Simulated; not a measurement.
The calculation's input:

```
crystal:
  lattice:
    - [4.2515979585, 0.0, 0.0]
    - [-2.1257989793, 3.6819918387, 0.0]
    - [0.0, 0.0, 5.0978804726]
  atoms:
    - { symbol: Ba, position: [0.0, 0.0, 0.0001200456] }
    - { symbol: Al, position: [0.6666666667, 0.3333333333, 0.5409453615] }
    - { symbol: Ge, position: [0.3333333333, 0.6666666667, 0.4510347848] }
    - { symbol: H, position: [0.6666666667, 0.3333333333, 0.8727998081] }
basis:
  ecutwfc: 520.0
kpoints:
  mp_grid: { grid: [9, 9, 6] }
hamiltonian:
  xc: pbe
scf:
  occupations: { method: gaussian, width: 0.05 }
output:
  forces: true
  stress: true
  eigenvalues: true
  write_density: true
  write_potential: true
  elf: true
  volumetric_format: npy
```

Run with:

```sh
dft run input.yaml --threads 1 --pin off --max-ram 2048MiB --backend cpu --events-out ev --progress --plain --runs-dir out
```

Below, planes, directions and counts refer to the conventional cell (a = 4.25 Å, b = 4.25 Å, c = 5.10 Å, α = 90.00°, β = 90.00°, γ = 120.00°).

Space group P3m1; computed pressure about 5 GPa in this cell.

These are results of DFT PBE, scalar-relativistic, plane waves, PAW, not measurements.

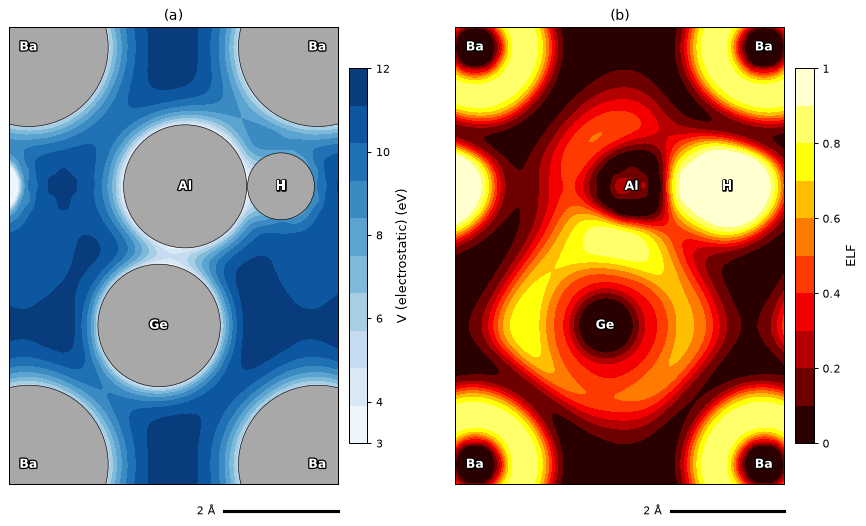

BaAlGeH. (a) electrostatic potential (local pseudopotential plus Hartree) felt by an electron; (b) electron localisation function on the (110) plane of the conventional cell. Grey discs cover the atomic cores in the potential map.

### Interpret the plot.

Atoms in the plane: Ba, Al, Ge and H.
Al–H (1.69 Å): the ELF climbs to about 1 towards the hydrogen.
Al–Ge (2.50 Å): the ELF peaks at about 0.90 between the atoms.
Ba–H (2.54 Å): the ELF climbs to about 1 towards the hydrogen (an ionic contact to a hydride ion).
Ba–Ge (3.36 Å): the ELF peaks at about 0.60 in the valence shell of Ge, 1.2 Å from its nucleus, and drops to about 0.15 between the two atoms; no localised pair shows between them.
Ba–Ge (3.72 Å): the ELF peaks at about 0.60 in the valence shell of Ge, 1.3 Å from its nucleus, and drops to about 0.10 between the two atoms (no localised pair shows between them).
The features right at Ba lie inside the PAW spheres, where the map follows smoothed inner orbitals and isn't to be read closely.
Outside the cores the potential energy rises away from the atoms and is highest about 1.9 Å from the nearest atoms; its zero is arbitrary.

Run time: the PBE single point behind this (4 atoms in its input) needed 15 s (wall time) on one thread of Arm Neoverse V2, with a peak memory of 0.39 GiB. The host was shared with other jobs. The program was a development build.
